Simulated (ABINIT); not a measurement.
Run report: Sn, single-point calculation

Sn (P-1, 1 atom in the cell), computed with Kohn-Sham DFT of a periodic cell, PBE, JTH PAW PBE v2.0, no spin polarisation (ABINIT 10.8.3).

The structure derives from a Materials Project entry.

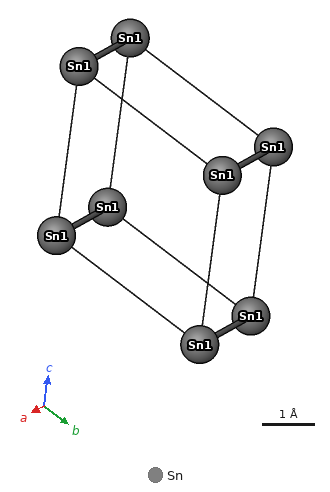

Figure 1. The structure (ball-and-stick view of the cell of the calculation, seen slightly off an axis; atoms are numbered from 1 in the order of the input). An atom can appear more than once, as a periodic image.

The input
```
# Pseudopotentials
pp_dirpath "./"
pseudos "Sn.GGA_PBE-JTH.xml"

# Structure
structure "poscar:POSCAR"
natom 1
chkprim 0
chksymtnons 0
tolsym 1.0e-6

# Plane-wave basis
ecut 598.650497 eV
pawecutdg 44.0
pawxcdev 0

# k points
kptopt 1
ngkpt 10 9 10
nshiftk 1
shiftk 0.0 0.0 0.0

# Exchange and correlation
ixc 11

# Bands and occupations
nband 11
occopt 3
tsmear 0.05 eV

# SCF cycle
nstep 100
tolvrs 1.0e-9

# Output
iomode 3
prtwf 0
prteig 0
prtebands 0
prtden 1
prtvha 1
prtvclmb 1
prtpot 1
```

File POSCAR
```
Sn
1.0
   -1.6664398100      1.7077874900      2.1828021800
    1.7938717800     -1.8589232500      2.3916531200
    1.6937133800      1.8854440200     -2.2975624100
Sn
1
Direct
    0.0000000000      0.0000000000      0.0000000000  Sn
```

Hardware: 1 thread of Arm Neoverse V1, 24 GiB of memory available, shared host.

Run as:
```bash
abinit run.abi > log 2>&1
```

Output
```
.Version 10.8.3 of ABINIT
 Symmetries : space group P-1 (#  2); Bravais aP (primitive triclinic)
================================================================================
 Values of the parameters that define the memory need of the present run
     intxc =       0    ionmov =       0      iscf =      17    lmnmax =      18
     lnmax =       6     mgfft =      30  mpssoang =       3    mqgrid =    3001
     natom =       1  nloc_mem =       2    nspden =       1   nspinor =       1
    nsppol =       1      nsym =       2    n1xccc =       1    ntypat =       1
    occopt =       3   xclevel =       2
       mpw =         971          nfft =       24300          nkpt =         452
 PAW method is used; the additional fine FFT grid is defined by:
   mgfftf=        40    nfftf =     64000
================================================================================
================================================================================

--------------------------------------------------------------------------------
------------- Echo of variables that govern the present computation ------------
--------------------------------------------------------------------------------
 -outvars: echo values of preprocessed input variables --------
            acell      1.0000000000E+00  1.0000000000E+00  1.0000000000E+00 Bohr
              amu      1.18710000E+02
          chkprim           0
      chksymtnons           0
             ecut      2.20000000E+01 Hartree
                       outvar_i_n : Printing only first  50 k-points.
              ixc          11
                       outvar_i_n : Printing only first  50 k-points.
         kptrlatt       10    0    0      0    9    0      0    0   10
          kptrlen      5.98741965E+01
            natom           1
            nband          11
            ngfft          27      30      30
          ngfftdg          40      40      40
             nkpt         452
            nstep         100
             nsym           2
           ntypat           1
                       prtocc : prtvol=0, do not print more k-points.
           occopt           3
        pawecutdg      4.40000000E+01 Hartree
         pawxcdev           0
        prtebands           0
           prteig           0
           prtpot           1
         prtvclmb           1
           prtvha           1
            prtwf           0
            rprim     -3.1491148462E+00  3.2272506374E+00  4.1248983072E+00
                       3.3899263692E+00 -3.5128558316E+00  4.5195693850E+00
                       3.2006544240E+00  3.5629728235E+00 -4.3417637121E+00
          spgroup           2
           tolsym      1.00000000E-06
           tolvrs      1.00000000E-09
           tsmear      1.83746611E-03 Hartree
            typat      1
           useylm           1
                       outvars : Printing only first  50 k-points.
            znucl       50.00000

================================================================================

 chkinp: Checking input parameters for consistency.

================================================================================
== DATASET  1 ==================================================================

--- !DatasetInfo
iteration_state: {dtset: 1, }
dimensions: {natom: 1, nkpt: 452, mband: 11, nsppol: 1, nspinor: 1, nspden: 1, mpw: 971, }
cutoff_energies: {ecut:  22.0, pawecutdg:  44.0, }
electrons: {nelect:   1.40000000E+01, charge:   0.00000000E+00, occopt:   3.00000000E+00, tsmear:   1.83746611E-03, }
meta: {optdriver: 0, ionmov: 0, optcell: 0, iscf: 17, paral_kgb: 0, }
...

 Exchange-correlation functional for the present dataset will be:
  GGA: Perdew-Burke-Ernzerhof functional - ixc=11
  J.P.Perdew, K.Burke, M.Ernzerhof, PRL 77, 3865 (1996)

 Real(R)+Recip(G) space primitive vectors, cartesian coordinates (Bohr,Bohr^-1):
 R(1)= -3.1491148  3.2272506  4.1248983  G(1)= -0.0044085  0.1511621  0.1207980
 R(2)=  3.3899264 -3.5128558  4.5195694  G(2)=  0.1487018  0.0024362  0.1116190
 R(3)=  3.2006544  3.5629728 -4.3417637  G(3)=  0.1506033  0.1461477  0.0006332
 Unit cell volume ucvol=  1.9306326E+02 bohr^3
 Angles (23,13,12)=  1.19671251E+02  1.14670818E+02  9.47538499E+01 degrees

 Coarse grid specifications (used for wave-functions):

 getcut: wavevector=  0.0000  0.0000  0.0000  ngfft=  27  30  30
         ecut(hartree)=     22.000   => boxcut(ratio)=   2.01541

 Fine grid specifications (used for densities):

 getcut: wavevector=  0.0000  0.0000  0.0000  ngfft=  40  40  40
         ecut(hartree)=     44.000   => boxcut(ratio)=   2.01449

--- Pseudopotential description ------------------------------------------------
- pspini: atom type   1  psp file is ./Sn.GGA_PBE-JTH.xml
 Pseudopotential format is: paw10
 basis_size (lnmax)=  6 (lmn_size= 18), orbitals=   0   0   1   1   2   2
 Spheres core radius: rc_sph= 2.51086398
 Shapefunction is BESSEL type: shapef(r,l)=aa(1,l)*jl(q(1,l)*r)+aa(2,l)*jl(q(2,l)*r)
 Radius for shape functions =  1.40702157
 Compensation charge density is not taken into account in XC energy/potential

   3.60098397E+02                                ecore*ucvol(ha*bohr**3)
--------------------------------------------------------------------------------

================================================================================

--- !BeginCycle
iteration_state: {dtset: 1, }
solver: {iscf: 17, nstep: 100, nline: 4, wfoptalg: 10, }
tolerances: {tolvrs: 1.00E-09, }
...

     iter   Etot(hartree)      deltaE(h)  residm     nres2
 ETOT  1  -69.643850221217    -6.964E+01 6.450E-01 3.754E-01
 ETOT  2  -69.711390581379    -6.754E-02 3.742E-02 6.987E-02
 ETOT  3  -69.711296693233     9.389E-05 1.025E-02 1.035E-02
 ETOT  4  -69.711289189339     7.504E-06 2.395E-03 3.095E-04
 ETOT  5  -69.711288942950     2.464E-07 1.087E-03 4.123E-06
 ETOT  6  -69.711288949045    -6.095E-09 1.246E-03 1.547E-07
 ETOT  7  -69.711288949566    -5.210E-10 6.834E-04 1.353E-08
 ETOT  8  -69.711288949532     3.389E-11 8.954E-04 7.802E-10

 At SCF step    8       nres2   =  7.80E-10 < tolvrs=  1.00E-09 =>converged.

 Cartesian components of stress tensor (hartree/bohr^3)
  sigma(1 1)=  5.88050440E-06  sigma(3 2)= -4.96969647E-05
  sigma(2 2)=  3.83438339E-05  sigma(3 1)=  4.28537852E-05
  sigma(3 3)=  2.73386826E-05  sigma(2 1)= -5.08820019E-06

--- !ResultsGS
iteration_state: {dtset: 1, }
comment   : Summary of ground state results
lattice_vectors:
- [ -3.1491148,   3.2272506,   4.1248983, ]
- [  3.3899264,  -3.5128558,   4.5195694, ]
- [  3.2006544,   3.5629728,  -4.3417637, ]
lattice_lengths: [   6.11121,    6.65269,    6.46451, ]
lattice_angles: [119.671, 114.671,  94.754, ] # degrees, (23, 13, 12)
lattice_volume:   1.9306326E+02
convergence: {deltae:  3.389E-11, res2:  7.802E-10, residm:  8.954E-04, diffor: null, }
etotal    :  -6.97112889E+01
entropy   :   0.00000000E+00
fermie    :   2.23298372E-01
cartesian_stress_tensor: # hartree/bohr^3
- [  5.88050440E-06,  -5.08820019E-06,   4.28537852E-05, ]
- [ -5.08820019E-06,   3.83438339E-05,  -4.96969647E-05, ]
- [  4.28537852E-05,  -4.96969647E-05,   2.73386826E-05, ]
pressure_GPa:  -7.0182E-01
xred      :
- [  0.0000E+00,   0.0000E+00,   0.0000E+00, Sn]
cartesian_forces: # hartree/bohr
- [ -0.00000000E+00,  -0.00000000E+00,  -0.00000000E+00, ]
force_length_stats: {min:   0.00000000E+00, max:   0.00000000E+00, mean:   0.00000000E+00, }
...

 Integrated electronic density in atomic spheres:
 ------------------------------------------------
 Atom  Sphere_radius  Integrated_density
    1        2.51086         11.82589157

================================================================================

 ----iterations are completed or convergence reached----

 Mean square residual over all n,k,spin=   80.966E-08; max=  89.545E-05
 reduced coordinates (array xred) for    1 atoms
       0.000000000000      0.000000000000      0.000000000000
 rms dE/dt=  0.0000E+00; max dE/dt=  0.0000E+00; dE/dt below (all hartree)
    1       0.000000000000      0.000000000000      0.000000000000

 cartesian coordinates (angstrom) at end:
    1      0.00000000000000     0.00000000000000     0.00000000000000

 cartesian forces (hartree/bohr) at end:
    1     -0.00000000000000    -0.00000000000000    -0.00000000000000
 frms,max,avg= 0.0000000E+00 0.0000000E+00   0.000E+00  0.000E+00  0.000E+00 h/b

 cartesian forces (eV/Angstrom) at end:
    1     -0.00000000000000    -0.00000000000000    -0.00000000000000
 frms,max,avg= 0.0000000E+00 0.0000000E+00   0.000E+00  0.000E+00  0.000E+00 e/A
 length scales=  1.000000000000  1.000000000000  1.000000000000 bohr
              =  0.529177210544  0.529177210544  0.529177210544 angstroms
 Fermi (or HOMO) energy (hartree) =   0.22330   Average Vxc (hartree)=  -0.36893
 Eigenvalues (hartree) for nkpt= 452  k points:
 kpt#   1, nband= 11, wtk=  0.00111, kpt=  0.0000  0.0000  0.0000 (reduced coord)
  -0.57076   -0.56974   -0.56763   -0.56744   -0.56579   -0.17387    0.45023    0.48554
   0.52710    0.60200    0.63063
      occupation numbers for kpt#   1
   2.00000    2.00000    2.00000    2.00000    2.00000    2.00000    0.00000    0.00000
   0.00000    0.00000    0.00000
 prteigrs : prtvol=0 or 1, do not print more k-points.

--- !EnergyTerms
iteration_state     : {dtset: 1, }
comment             : Components of total free energy in Hartree
kinetic             :  1.16827078417323E+01
hartree             :  2.44238196157000E+01
xc                  : -6.86022753582908E+00
Ewald energy        : -4.89248171060780E+01
psp_core            :  1.86518342153499E+00
local_psp           : -6.75611841215369E+01
PAW spherical_terms :  1.56633926612452E+01
internal            : -6.97111252232315E+01
'-kT*entropy'       : -1.72409980734194E-04
total_energy        : -6.97112976332123E+01
total_energy_eV     : -1.89694104560588E+03
...

--- !EnergyTermsDC
iteration_state     : {dtset: 1, }
comment             : '"Double-counting" decomposition of free energy'
band_energy         : -5.44174198158825E+00
Ewald energy        : -4.89248171060780E+01
psp_core            :  1.86518342153499E+00
xc_dc               : -2.67410149195849E+01
PAW spherical_terms :  9.53127404616441E+00
internal            : -6.97111165395517E+01
'-kT*entropy'       : -1.72409980734194E-04
total_energy_dc     : -6.97112889495325E+01
total_energy_dc_eV  : -1.89694080931092E+03
...

--- !EnergyTermsWithPAWCore
iteration_state     : {dtset: 1, }
comment             : 'Components of total free energy, including PAW core contributions'
Total energy        : -6.17733606465982E+03
Total energy DC     : -6.17733605597614E+03
Total energy (eV)   : -1.68093877626687E+05
Total energy DC (eV): -1.68093877390392E+05
...

 Cartesian components of stress tensor (hartree/bohr^3)
  sigma(1 1)=  5.88050440E-06  sigma(3 2)= -4.96969647E-05
  sigma(2 2)=  3.83438339E-05  sigma(3 1)=  4.28537852E-05
  sigma(3 3)=  2.73386826E-05  sigma(2 1)= -5.08820019E-06

-Cartesian components of stress tensor (GPa)         [Pressure= -7.0182E-01 GPa]
- sigma(1 1)=  1.73010413E-01  sigma(3 2)= -1.46213518E+00
- sigma(2 2)=  1.12811454E+00  sigma(3 1)=  1.26080189E+00
- sigma(3 3)=  8.04331812E-01  sigma(2 1)= -1.49700018E-01

== END DATASET(S) ==============================================================
================================================================================

 -outvars: echo values of variables after computation  --------
            acell      1.0000000000E+00  1.0000000000E+00  1.0000000000E+00 Bohr
           etotal     -6.9711288950E+01
            fcart     -0.0000000000E+00 -0.0000000000E+00 -0.0000000000E+00
            rprim     -3.1491148462E+00  3.2272506374E+00  4.1248983072E+00
                       3.3899263692E+00 -3.5128558316E+00  4.5195693850E+00
                       3.2006544240E+00  3.5629728235E+00 -4.3417637121E+00
           strten      5.8805044035E-06  3.8343833941E-05  2.7338682615E-05
                      -4.9696964688E-05  4.2853785239E-05 -5.0882001886E-06
 Calculation completed.
```

Results in brief

- outcome: converged
- space group (tolerance 0.01 Å): P-1 (2)
- electrons treated: 14
- free energy: −1896.9408 eV
- Fermi energy: 6.076 eV
- gap on the k-point mesh: none (metallic)
- pressure: −0.70 GPa
- largest force (length of the vector): under 0.001 eV/Å
- wall time: 1.9 min
- peak memory: 0.28 GiB
